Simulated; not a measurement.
# Cs2PdCl4 (P4/mmm): one cell, many starting occupations, part 3 of 4

DFT+U has many self-consistent solutions. How far apart do the states of Cs2PdCl4 (P4/mmm) lie when only the starting occupations change? Cell and atoms stay fixed.

DFT PBE+U (U_eff = 4 eV on Pd d), plane waves, PAW. Earlier steps stand in the parts before.

## 5. Random orbitals: fully mixed, first filling

The input, input.yaml:

```yaml
crystal:
  lattice:
    - [7.41579957, 0.0, 0.0]
    - [0.0, 7.41579957, 0.0]
    - [0.0, 0.0, 4.67919973]
  atoms:
    - { symbol: Cs, position: [0.0, 0.5, 0.5] }
    - { symbol: Cs, position: [0.5, 0.0, 0.5] }
    - { symbol: Pd, position: [0.0, 0.0, 0.0], spin: 2.0 }
    - { symbol: Cl, position: [0.221, 0.221, 0.0] }
    - { symbol: Cl, position: [0.779, 0.221, 0.0] }
    - { symbol: Cl, position: [0.779, 0.779, 0.0] }
    - { symbol: Cl, position: [0.221, 0.779, 0.0] }
basis:
  ecutwfc: 420
  ecutrho_ratio: 4
kpoints:
  mp_grid: { grid: [3, 3, 4] }
hamiltonian:
  xc: pbe
  hubbard:
    sites:
      - { site: 2, l: d, u_eff: 4.0, starting_ns: [{ spin: up, occupation_matrix: s2up }, { spin: down, occupation_matrix: s2down }] }
    occupation_matrices:
      s2up:
        matrix:
          - [0.97, 0.0, 0.0, 0.0, 0.0]
          - [0.0, 0.97, 0.0, 0.0, 0.0]
          - [0.0, 0.0, 0.97, 0.0, 0.0]
          - [0.0, 0.0, 0.0, 0.97, 0.0]
          - [0.0, 0.0, 0.0, 0.0, 0.97]
      s2down:
        matrix:
          - [0.7862, -0.05136, 0.23749, -0.21566, -0.18782]
          - [-0.05136, 0.52733, -0.14823, -0.40514, 0.18929]
          - [0.23749, -0.14823, 0.55561, 0.10588, 0.36382]
          - [-0.21566, -0.40514, 0.10588, 0.43926, -0.0257]
          - [-0.18782, 0.18929, 0.36382, -0.0257, 0.64159]
    ns_hold: { iters: 12 }
scf:
  occupations: { method: gaussian, width: 0.05 }
  lower_state_search: "off"
  max_iter: 150
output:
  forces: true
  stress: true
  eigenvalues: true
  populations: true
  hubbard: { sites: [{ site: 2, l: d }] }
  write_density: true
  write_potential: true
  elf: true
  volumetric_format: npy
magnetization:
  spin_polarized: true
```

The typed matrices put 0.97 on the chosen orbitals and 0.02 on the others, and are held for 12 cycles.

Command:

```bash
> dft run input.yaml --threads 4 --pin off --max-ram 6144MiB --backend cpu --events-out ev --progress --plain --runs-dir out
```

Standard output:

```text
Warning: crystal.symmetry: narrowed to the stabiliser of the occupation matrices — unitary ops 16 → 2; lowered by the specified shell (site 2, l: d); largest admitted image defect 4.4e-16, smallest excluded 4.3e-1 — at a splitting's scale: the group the occupation matrices' own texture admits
Warning: RAYON_NUM_THREADS=4 ignored (pool sized by the plan → 4); use --threads N
Cs: projections on atomic orbitals take those of the free atom [Kr 4d10] 5s2 5p6 6s1, of charge +0.00 (hamiltonian.pseudopotentials.projection_atoms); the dataset's partial waves leave at most 8.5e-6 of an orbital's norm unspanned inside its sphere
Pd: projections on atomic orbitals take those of the free atom [Ar 3d10] 4s2 4p6 4d10, of charge +0.00 (hamiltonian.pseudopotentials.projection_atoms); the dataset's partial waves leave at most 1.0e-5 of an orbital's norm unspanned inside its sphere
Cl: projections on atomic orbitals take those of the free atom [Ne] 3s2 3p5, of charge +0.00 (hamiltonian.pseudopotentials.projection_atoms); the dataset's partial waves leave at most 2.1e-7 of an orbital's norm unspanned inside its sphere
Engine: dft, x86_64-unknown-linux-gnu
Pseudopotentials: kind: paw
Pseudopotential: Cs, paw, valence charge 9, recommended cutoff 420 eV (normal), Cs.paw
Pseudopotential: Pd, paw, valence charge 18, recommended cutoff 420 eV (normal), Pd.paw
Pseudopotential: Cl, paw, valence charge 7, recommended cutoff 420 eV (normal), Cl.paw
Functional definition: PBE
  parameter kappa = 0.804
  parameter beta = 0.06672455060314922
  exchange = pbe_x(kappa = kappa, mu = beta*pi^2/3)
  correlation = pbe_c(beta = beta)
Crystal: 7 atoms, lattice volume = 257.328 Å³
Basis set: ecut = 420 eV, 5047 PW (Γ), exchange–correlation on 100×100×64 points (8 copies of the dense FFT grid, shifted against one another)
Bands: 40, of which v1, the nominal top of the filled ones, is band 32 counted from 1 (31 counted from 0)
Symmetry: 2 space group operations
k-points: 19 of 36
Non-local potential: Cs, projectors of the file, l = 0: 3, l = 1: 2, l = 2: 2, l = 3: 2
Non-local potential: Pd, projectors of the file, l = 0: 2, l = 1: 2, l = 2: 2, l = 3: 1
Non-local potential: Cl, projectors of the file, l = 0: 2, l = 1: 2, l = 2: 2
PAW form: soft (Blöchl's): semilocal exchange-correlation on the pseudo side does not see the compensation charge
PAW one-centre angular grid: Cs, 194 points (default); XC on 64 Gauss nodes
PAW one-centre angular grid: Pd, 590 points (default); XC on 64 Gauss nodes
PAW one-centre angular grid: Cl, 110 points (default); XC on 64 Gauss nodes
Initial density: superposition of atomic densities (chi_scale 0.1, normalization cell, long waves kept (reshape's long-wave potential 0.02 eV rms))
Starting moments: Σ|m| = 2 μB on 1 of 7 sites
Initial wavefunctions: pseudopotential atomic-orbital guess
Functional: x = pbe(κ = 0.804, μ = 0.2195149727645171), c = pbe(β = 0.06672455060314922)
SCF iter   1: F=—  HF=-22644.859844 eV  |F-HF|=—  |Δ(HF+E_count)|=         —  Δρ=3.90e-2 (↑3.90e-2 ↓3.78e-2)  dr2=2.80e1  dr2_m=6.43e-1  M=1.923 μB ∫|m|=2.008 μB  β_m=0.30  ethr=3.10e-3  ⟨swp⟩=9.8  Hψ=7541  notcnv=0
preconditioner: auto → Kerker (q_TF=auto, 2.164 Å⁻¹)  [metal: Δε(μ)=0.035 eV  Ē_g=10.163 eV  σ=0.050 eV  W_gap=0.38  n_scr=46 (ndim 8)  ℏωp=16.7 eV  f_vac=0.116  D(μ)=1.83/eV (n_scr^D=4)]
spin=Collinear: Kerker preconditioning applied to the charge; magnetization (m = ρ↑ − ρ↓) channel mixes plain (no charge-response kernel on spin).
SCF iter   2: F=—  HF=-22641.189162 eV  |F-HF|=—  |Δ(HF+E_count)|=    3.67e0  Δρ=2.60e-2 (↑1.87e-2 ↓2.60e-2)  dr2=9.78e0  dr2_m=3.65e-1  M=2.000 μB ∫|m|=2.036 μB  β_m=0.30  ethr=3.10e-3  ⟨swp⟩=3.3  Hψ=3584  notcnv=0  defer=119
preconditioner: auto → Resta (q_TF=auto, 2.164 Å⁻¹)  ε∞=3.6  [insulator: Δε(μ)=0.554 eV  Ē_g=10.379 eV  σ=0.050 eV  W_gap=1.00  n_scr=46 (ndim 8)  ℏωp=16.7 eV  f_vac=0.117  D(μ)=0.00/eV (n_scr^D=0)  ε∞_Penn≈3.6]
spin=Collinear: Resta preconditioning applied to the charge; magnetization (m = ρ↑ − ρ↓) channel mixes plain (no charge-response kernel on spin).
SCF iter   3: F=—  HF=-22638.892287 eV  |F-HF|=—  |Δ(HF+E_count)|=    2.30e0  Δρ=1.72e-2 (↑1.04e-2 ↓1.72e-2)  dr2=1.94e0  dr2_m=2.75e-1  M=1.589 μB ∫|m|=1.626 μB  β_m=0.30  ethr=3.10e-3  ⟨swp⟩=4.1  Hψ=3273  notcnv=0  defer=127
SCF iter   4: F=—  HF=-22638.100800 eV  |F-HF|=—  |Δ(HF+E_count)|=   7.91e-1  Δρ=1.68e-2 (↑1.24e-2 ↓1.68e-2)  dr2=3.85e-1  dr2_m=4.04e-1  M=0.979 μB ∫|m|=1.113 μB  β_m=0.30  ethr=3.04e-3  ⟨swp⟩=4.7  Hψ=3339  notcnv=0  defer=100
SCF iter   5: F=—  HF=-22638.139789 eV  |F-HF|=—  |Δ(HF+E_count)|=   3.90e-2  Δρ=8.64e-3 (↑8.24e-3 ↓8.64e-3)  dr2=5.43e-1  dr2_m=7.18e-2  M=1.794 μB ∫|m|=1.820 μB  β_m=1.00  ethr=6.02e-4  ⟨swp⟩=2.9  Hψ=2394  notcnv=0  defer=103
SCF iter   6: F=—  HF=-22638.077039 eV  |F-HF|=—  |Δ(HF+E_count)|=   6.27e-2  Δρ=1.21e-2 (↑5.87e-3 ↓1.21e-2)  dr2=2.36e-1  dr2_m=1.64e-1  M=1.115 μB ∫|m|=1.217 μB  β_m=0.30  ethr=6.02e-4  ⟨swp⟩=4.1  Hψ=3351  notcnv=0  defer=103
SCF iter   7: F=—  HF=-22638.081021 eV  |F-HF|=—  |Δ(HF+E_count)|=   3.98e-3  Δρ=3.33e-3 (↑3.33e-3 ↓2.37e-3)  dr2=6.95e-3  dr2_m=1.72e-2  M=1.391 μB ∫|m|=1.451 μB  β_m=1.00  ethr=3.68e-4  ⟨swp⟩=2.9  Hψ=2278  notcnv=0  defer=103
SCF iter   8: F=—  HF=-22638.104384 eV  |F-HF|=—  |Δ(HF+E_count)|=   2.34e-2  Δρ=8.46e-3 (↑4.47e-3 ↓8.46e-3)  dr2=1.16e-1  dr2_m=7.52e-2  M=0.920 μB ∫|m|=1.074 μB  β_m=0.30  ethr=1.09e-5  ⟨swp⟩=2.0  Hψ=2886  notcnv=0  defer=103
SCF iter   9: F=—  HF=-22638.105416 eV  |F-HF|=—  |Δ(HF+E_count)|=   1.03e-3  Δρ=4.56e-3 (↑2.74e-3 ↓4.56e-3)  dr2=2.40e-2  dr2_m=2.54e-2  M=0.983 μB ∫|m|=1.116 μB  β_m=1.00  ethr=1.09e-5  ⟨swp⟩=2.3  Hψ=2822  notcnv=0  defer=103
SCF iter  10: F=—  HF=-22638.106855 eV  |F-HF|=—  |Δ(HF+E_count)|=   1.44e-3  Δρ=1.74e-3 (↑1.01e-3 ↓1.74e-3)  dr2=7.58e-3  dr2_m=2.16e-3  M=0.913 μB ∫|m|=1.073 μB  β_m=0.30  ethr=1.09e-5  ⟨swp⟩=2.5  Hψ=2971  notcnv=0  defer=103
[... 8 lines left out ...]
spin-set hold released at iteration 16 (site moments' squared step at or under half its running peak, from the soft ceiling on): the magnetisation degrees of freedom join the quasi-Newton model from the next iteration; the mixer history was flushed
[... 4 lines left out ...]
SCF iter  21: F=—  HF=-22641.185708 eV  |F-HF|=—  |Δ(HF+E_count)|=   3.05e-3  Δρ=2.29e-4 (↑2.29e-4 ↓9.46e-5)  dr2=6.59e-5  dr2_m=2.81e-5  M=0.000 μB ∫|m|=0.009 μB  β_m=0.95  ethr=3.00e-7  ⟨swp⟩=2.7  Hψ=2837  notcnv=0  defer=110
SCF iter  22: F=—  HF=-22641.185622 eV  |F-HF|=—  |Δ(HF+E_count)|=   8.66e-5  Δρ=6.16e-5 (↑5.32e-5 ↓6.16e-5)  dr2=2.21e-5  dr2_m=2.51e-6  M=0.000 μB ∫|m|=0.003 μB  β_m=0.96  ethr=1.03e-7  ⟨swp⟩=2.0  Hψ=2637  notcnv=0  defer=110
SCF iter  23: F=—  HF=-22641.185622 eV  |F-HF|=—  |Δ(HF+E_count)|=   5.31e-7  Δρ=1.62e-5 (↑1.14e-5 ↓1.62e-5)  dr2=6.22e-7  dr2_m=3.38e-7  M=0.000 μB ∫|m|=0.001 μB  β_m=0.98  ethr=3.45e-8  ⟨swp⟩=2.0  Hψ=2606  notcnv=0  defer=110
iter 24 did not close the SCF: its close was put off for a magnetic moment that had not settled (scf_convergence_deferred on its scf_iter line)
SCF iter  24: F=-22641.185623 eV  HF=-22641.185623 eV  |F-HF|=3.49e-8  |Δ(HF+E_count)|=   4.85e-7  Δρ=5.98e-6 (↑5.61e-6 ↓5.98e-6)  dr2=7.48e-8  dr2_m=6.28e-8  M=0.000 μB ∫|m|=0.000 μB  β_m=0.99  ethr=1.56e-10  ⟨swp⟩=18.1  Hψ=14093  notcnv=0
iter 25 did not close the SCF: its close was put off for a magnetic moment that had not settled (scf_convergence_deferred on its scf_iter line)
SCF iter  25: F=-22641.185623 eV  HF=-22641.185623 eV  |F-HF|=7.90e-9  |Δ(HF+E_count)|=   1.55e-7  Δρ=1.71e-6 (↑1.33e-6 ↓1.71e-6)  dr2=1.41e-8  dr2_m=3.23e-9  M=0.000 μB ∫|m|=0.000 μB  β_m=0.96  ethr=1.17e-10  ⟨swp⟩=6.0  Hψ=9304  notcnv=0
iter 26 did not close the SCF: its close was put off for a magnetic moment that had not settled (scf_convergence_deferred on its scf_iter line)
SCF iter  26: F=-22641.185623 eV  HF=-22641.185623 eV  |F-HF|=4.58e-10  |Δ(HF+E_count)|=   3.81e-9  Δρ=3.78e-7 (↑3.08e-7 ↓3.78e-7)  dr2=9.11e-10  dr2_m=9.29e-11  M=0.000 μB ∫|m|=0.000 μB  β_m=0.96  ethr=2.20e-11  ⟨swp⟩=5.1  Hψ=8753  notcnv=0
SCF iter  27: F=-22641.185623 eV  HF=-22641.185623 eV  |F-HF|=7.28e-12  |Δ(HF+E_count)|=  7.28e-11  Δρ=8.25e-8 (↑8.25e-8 ↓5.56e-8)  dr2=4.17e-11  dr2_m=4.61e-12  M=0.000 μB ∫|m|=0.000 μB  ethr=1.42e-12  ⟨swp⟩=4.2  Hψ=7549  notcnv=0
WARN: the starting moments were not kept: the SCF closed with an absolute magnetisation of 3.0e-6 μB, where they sum to 2 μB in size (1 site). That is at most 0.1 of that sum. Measured as dr2_m measures the in/out step, that magnetisation stands 5.4e-12 eV from none, at or under the dr2_threshold of 1.0e-7 eV: it is no larger than a step whose dr2_m would equal this threshold. The system may hold no moment; this SCF shows only that its start led to no more than that. To try another start: raise the starting moments (crystal.atoms[].spin, magnetization.per_species, magnetization.initial_magnetization, or on a non-collinear deck that types none of these the spinor_matrix: blocks that start its atoms; where the total moment is fixed, keep their sum and leave initial_magnetization as it is; typed ones take the place of any that the run laid by itself, positive ones on a crystal's lanthanoids without a Hubbard term where scf.initial_density.shell_occupations: [] is typed) or, if the notice of its spin-set hold's release reads "site moments contracting" or "site moments show no strong build", lengthen the hold (scf.mixing.spin_hold: { on: { confirm: 4 } }). Each may lead to a state that holds a moment. A second SCF, from the converged charge density, with the starting moments and any scf.initial_density.shell_occupations laid on it anew, would have followed, and was not run: the deck does not ask for one (magnetization.retry_lost_moments is false, the default). To let it run, set magnetization.retry_lost_moments: true and run the deck again, where that key's refused combinations let it; where memory then withholds it, that run's warning says so.
SCF 1 converged in 27 iterations: F = -22641.185623 eV  dr2 = 4.17e-11
WARN: The input density's exchange-correlation potential varies sharply where the density is thin. Do not read a vacuum level from v_tot or v_xc, or from such a field of the output density. On a cell that repeats whose density bears no net charge and no dipole along the vacuum's axis use v_es (v_loc + v_h of the components); under efield.dipole_correction with no amplitude use v_es + v_field, which holds any external_charges[].barrier, or the levels of the report's work_function block, which leave it out; under a non-zero efield.amplitude the vacuum is tilted and has no level; on a cell that repeats and bears such a dipole with no correction it is tilted too, and efield.dipole_correction with no amplitude gives each side of its ramp a level where efield: is served; in a cell that repeats whose density bears a net charge (total_charge, or a fill off its count) it is curved and has none; of a slab under crystal.periodic whose density bears no net charge use v_es, which has a level on each side, short of where the two are joined; of another it falls or rises all the way out and has none; of a slab beside external_charges read slab_vacuum_level instead, which it has where they leave it neutral. The grid or the basis barely resolves most such structure, and the values can differ between equally converged runs; as a rule a tighter scf.convergence.dr2_threshold does not remove it. Where the density itself ripples (under the LDA too) a higher basis.ecutwfc lessens it. The files hold the spikes' plane waves up to the density's cutoff. Files: v_tot and the like, and their columns of v_z.tsv (output.write_potential); v_xc and the like, and their columns of v_comp_z.tsv (output.write_potential_components); where files of the output density stand in their place, no point of their own thin density is over the threshold below, and this is of outcome.potential() and, of a run that writes arrays (npy), the arrays of these names. Measured: with its Gaussian average of σ = 0.25 Å subtracted twice, the exchange-correlation potential is over 0.1 eV at 425 of the grid points where the equally averaged density (valence and model cores) is under 1e-3 e/Å³, and 1.32 eV at the most among them, at an averaged density of 3.8e-4 e/Å³. See output.write_potential in the manual, Limitations
SCF converged after 27 iterations
Magnetization: 0.0000 μB (32.0000 up, 32.0000 down)
Absolute magnetization: 0.0000 μB (∫|ρ↑−ρ↓|, with the PAW one-centre terms)
Spin contamination: 0.0000 ħ² per cell (⟨S²⟩ above its minimum at these occupations)
Per-site moments (μB) at R_I (Å): [(2.148824841524748e-9, 1.4549318827884006), (2.025356002368926e-9, 1.4549318827884006), (-1.1734411405105124e-7, 0.9560689365271023), (3.3452544099637246e-9, 0.9560689365271025), (-8.395633375165758e-8, 0.9560689365271025), (3.3452544323596682e-9, 0.9560689365271023), (-8.395633376616875e-8, 0.9560689365271025)]
Free energy (F): -22641.185623 eV
Harris-Foulkes:  -22641.185623 eV  (|F-HF|=7.28e-12)
Internal energy: -22641.185623 eV  (E = F + TS)
E sigma→0 (E₀):  -22641.185623 eV
Fermi energy:    2.899851 eV
--- Per-component energies (eV) ---
  E_band       = -649.008672
  E_kinetic    = 1444.535672
  E_local      = -6581.167852  (includes V_loc(G=0)·N_el)
  E_nonlocal   = 392.123364
  E_hartree    = 2711.738821
  E_xc         = -946.702265
  E_vxc        = -953.635633  (∫ρ·V_xc dr)
  E_hubbard    = 1.132343  (on-site DFT+U / exact-exchange correction)
  E_vhub       = -15.789610  (the Hubbard potential's part of the band-sum identity)
  E_paw        = -16521.091754  (= ΣΔE_a)
  E_vpaw       = -358.552651  (= ΣTr[D̂ρ^β])
  E_aug_tail   = 0.000563  (compensation charges beyond the density's cutoff)
  E_ewald      = -3141.754515
  E_smearing   = -0.000000  (= −TS)
  E_closure    = -0.000000  (closes the sum)
  Σ components = -22641.185623   (vs F -22641.185623, Δ=0.00e0)
--- Specified on-site occupations, and those of the state reported ---
  electrons in the specified blocks: 7.8000 specified, 9.0271 found
  site 2 (l=d) ↓: largest change of an orbital's occupation 0.9724; electrons 2.9500 specified, 4.5136 found; spectral distance 1.0992
  site 2 (l=d) ↑: largest change of an orbital's occupation 0.4205; electrons 4.8500 specified, 4.5136 found; spectral distance 0.4227
--- Forces (eV/Å), atoms counted from 1 ---
  atom   1  Cs     0.00000000     0.00000000     0.00000000
  atom   2  Cs     0.00000000     0.00000000     0.00000000
  atom   3  Pd     0.00000000     0.00000000     0.00000000
  atom   4  Cl     0.14787973     0.14787935     0.00000011
  atom   5  Cl    -0.14787875     0.14787917    -0.00000001
  atom   6  Cl    -0.14787973    -0.14787935    -0.00000011
  atom   7  Cl     0.14787875    -0.14787917     0.00000001
  max |Σ_I F_I| component: 0.00e0 eV/Å
--- Stress (GPa, compression-positive) ---
        1.315170       0.000003      -0.000000
        0.000003       1.315170      -0.000000
       -0.000000      -0.000000       0.716929
  P = ⅓ Tr σ = 1.1158 GPa (11.158 kbar)
--- Band table (eV; the first three rows and the last of 38) ---
  k-point 0 ↑: bands = ["-80.6922", "-46.7502", "-46.7502", "-45.7907", "-17.3184", "-17.3024", "-11.7672", "-11.3525", "-11.3525", "-11.2726", "-4.2442", "-4.2442", "-4.1259", "-4.1259", "-4.0997", "-3.9933", "-2.2473", "-2.0483", "-1.7272", "-1.1625", "-1.1625", "-0.1993", "-0.1993", "0.3902", "0.6196", "0.9651", "0.9843", "1.2285", "1.2285", "1.4868", "1.4868", "1.5541", "4.5589", "6.3836", "7.7563", "8.5412", "8.6028", "9.3700", "9.8420", "9.8918"]
  k-point 1 ↑: bands = ["-80.6922", "-46.7502", "-46.7502", "-45.7908", "-17.3051", "-17.2925", "-11.7914", "-11.3350", "-11.3350", "-11.2642", "-4.3153", "-4.2413", "-4.2413", "-4.1811", "-4.1811", "-4.1408", "-2.0512", "-2.0261", "-1.7214", "-1.1271", "-1.1271", "-0.2845", "-0.2845", "0.2134", "0.6449", "0.7768", "1.1309", "1.1309", "1.2286", "1.5438", "1.5438", "1.5779", "4.5664", "7.0038", "7.5320", "8.7198", "9.3171", "9.5627", "9.5627", "9.8187"]
  k-point 2 ↑: bands = ["-80.6923", "-46.7502", "-46.7502", "-45.7908", "-17.2917", "-17.2824", "-11.8173", "-11.3172", "-11.3172", "-11.2557", "-4.5741", "-4.3438", "-4.3438", "-4.1768", "-4.1236", "-4.1236", "-1.9996", "-1.9160", "-1.7154", "-1.0934", "-1.0934", "-0.3823", "-0.3823", "-0.0722", "0.6034", "0.8291", "1.0512", "1.0512", "1.4731", "1.5981", "1.5981", "1.6021", "4.5739", "6.8217", "8.2350", "8.5880", "9.1173", "9.1173", "10.0092", "10.1732"]
  k-point 18 ↓: bands = ["-80.6922", "-46.7502", "-46.7502", "-45.7908", "-17.3004", "-17.2973", "-11.7651", "-11.3399", "-11.3294", "-11.2982", "-4.2883", "-4.2730", "-4.2447", "-4.1764", "-4.1470", "-4.1292", "-2.0703", "-1.8948", "-1.8239", "-1.1748", "-1.1709", "-0.1873", "-0.1747", "0.3499", "0.6826", "0.8438", "0.9178", "0.9994", "1.3283", "1.3701", "1.4845", "1.5425", "4.2068", "7.8499", "8.1339", "8.8717", "9.1058", "9.4581", "9.4998", "9.5052"]
Occupation matrices written to <dir>
--- Löwdin populations: 7 sites ---
  site symbol       q [e]    m [muB]
     0     Cs      8.2143     0.0000
     1     Cs      8.2143     0.0000
     2     Pd     17.0165    -0.0000
     3     Cl      7.5526     0.0000
     4     Cl      7.5526    -0.0000
     5     Cl      7.5526     0.0000
     6     Cl      7.5526    -0.0000
  spilling = 0.005381 (of n_electrons = 64.000000)
--- Occupation matrices: 1 shell (run DFT+U table (all-electron-ortho-atomic); ε = 2.36e-4) ---
  Pd2 d_4D: site group D4h (4/mmm)
  Pd2 d_4D up     Tr n = 4.5136  λ = 0.550 0.982 0.992 0.995 0.995  [xy 1.00 B2g(1.00) | z2 1.00 A1g(1.00) | x2-y2 1.00 B1g(1.00) | 2× xz 0.50 Eg(1.00)]
  Pd2 d_4D dn     Tr n = 4.5136  λ = 0.550 0.982 0.992 0.995 0.995  [xy 1.00 B2g(1.00) | z2 1.00 A1g(1.00) | x2-y2 1.00 B1g(1.00) | 2× xz 0.50 Eg(1.00)]
  specified occupation → Pd2 d_4D up: matrix, ‖Δ‖_F = 0.4227, Tr Δ = +0.3364, displaced = 0.2522, d_λ = 0.4227; orbital distance = 0.0000
  specified occupation → Pd2 d_4D dn: matrix, ‖Δ‖_F = 1.3334, Tr Δ = -1.5636, displaced = 1.0885, d_λ = 1.0992; orbital distance = 1.7093
  Tr n, λ and their labels are of the run-group-symmetrised matrices; stabiliser: 32 of 32 elements of G0×{1,Θ} (closed), max defect 3.0e-6 at τ = 5.0e-5
```

Wall time 28 s (4 threads of Intel Xeon Platinum 8259CL at 2.50GHz (Skylake/Cascade Lake), shared host); peak memory 0.94 GiB.

End state: a gap on the mesh of 2.60 eV, pressure 1.1 GPa, no moment over 0.05 μB in any sphere, largest force component 0.15 eV/Å, 2 symmetry operations imposed. The program reports that the typed filling wasn't kept.

How the shells are filled (orbitals counted by the eigenvalues of the occupation matrices):

| shell | channel | electrons | over 0.8 | 0.2 to 0.8 | under 0.2 |
| --- | --- | --- | --- | --- | --- |
| Pd 4d (atom 3) | up | 4.51 | 4 | 1 | 0 |
| Pd 4d (atom 3) | down | 4.51 | 4 | 1 | 0 |

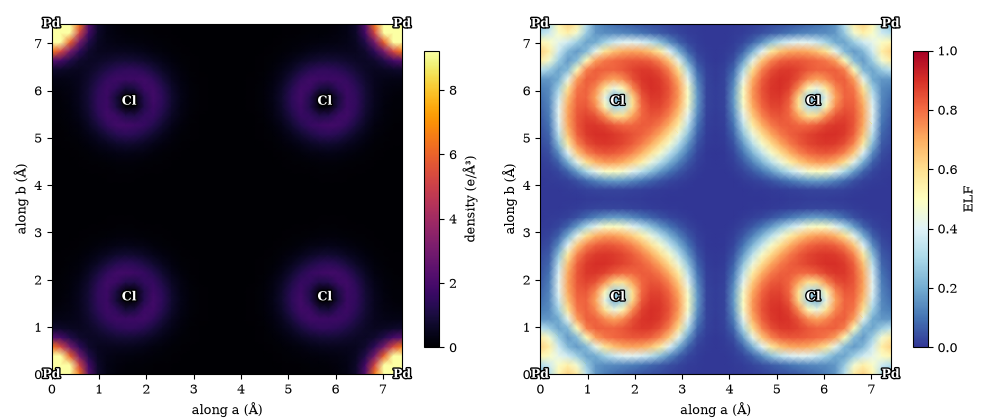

Density (left) and ELF (right) in a lattice plane of the grid's cell (edges 7.42 and 7.42 Å, at 0.000 of the third edge), which holds Pd and Cl. Only atoms in the plane are labelled; the density scale stops at 9.23 e/Å³. Both are smooth fields of the valence electrons: close to the nuclei they are not physical.

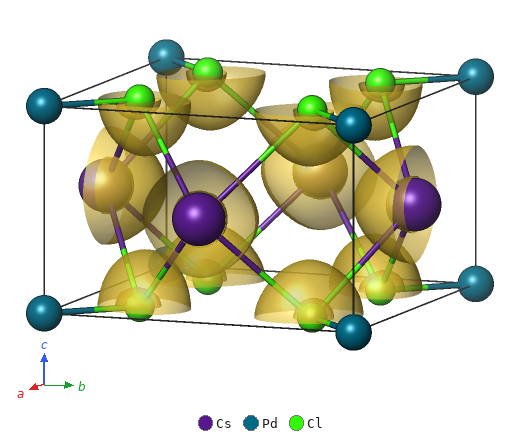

Surface of ELF = 0.76, drawn in one cell.

The highest ELF values outside the cores: 0.90 beside Cl, off the lines to its neighbours, 0.8 Å from Cl; 0.82 in the shell around Cl, 0.8 Å from Cl.

(Part 3 of 4 ends here.)
